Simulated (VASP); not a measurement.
# Band structure of LaIrSi₃

LaIrSi₃ in the tetragonal space group I4mm, a = 4.284 Å and c = 9.879 Å. The bands below were taken from an r²SCAN calculation by VASP (6 × 6 × 6 k-points). Zero is the Fermi level.

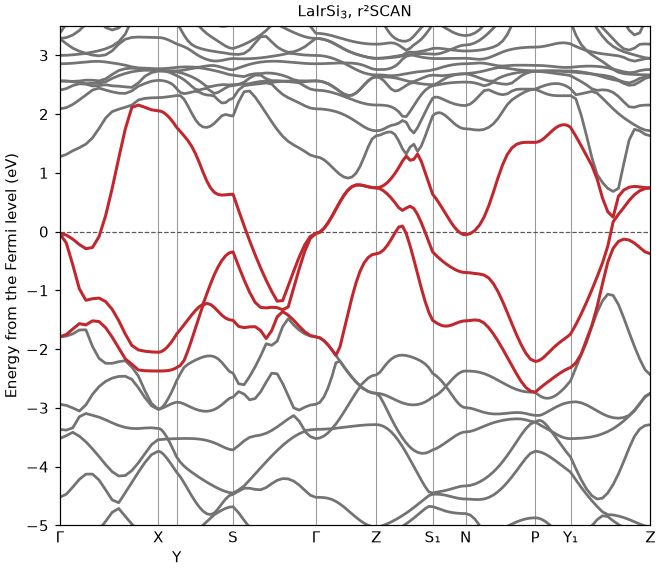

Three bands cross the Fermi level on these lines, so there is no gap. The lowest of them runs from −2.73 eV at P to 0.09 eV between Z and S₁ (about 47 % of the way from Z). Another, higher up, runs from −2.21 eV at P to 0.79 eV between Z and Γ (about 27 % of the way from Z). Spin–orbit coupling is left out; with Ir in the crystal it would split and shift some of these bands, gaps included.

Run time: 4.6 min on 4 MPI ranks of Intel Xeon 6975P-C (Granite Rapids), shared host (VASP, SCF and bands, r2SCAN, LaSi3Ir, 5 atoms, k-mesh 6×6×6, cutoff 400 eV).
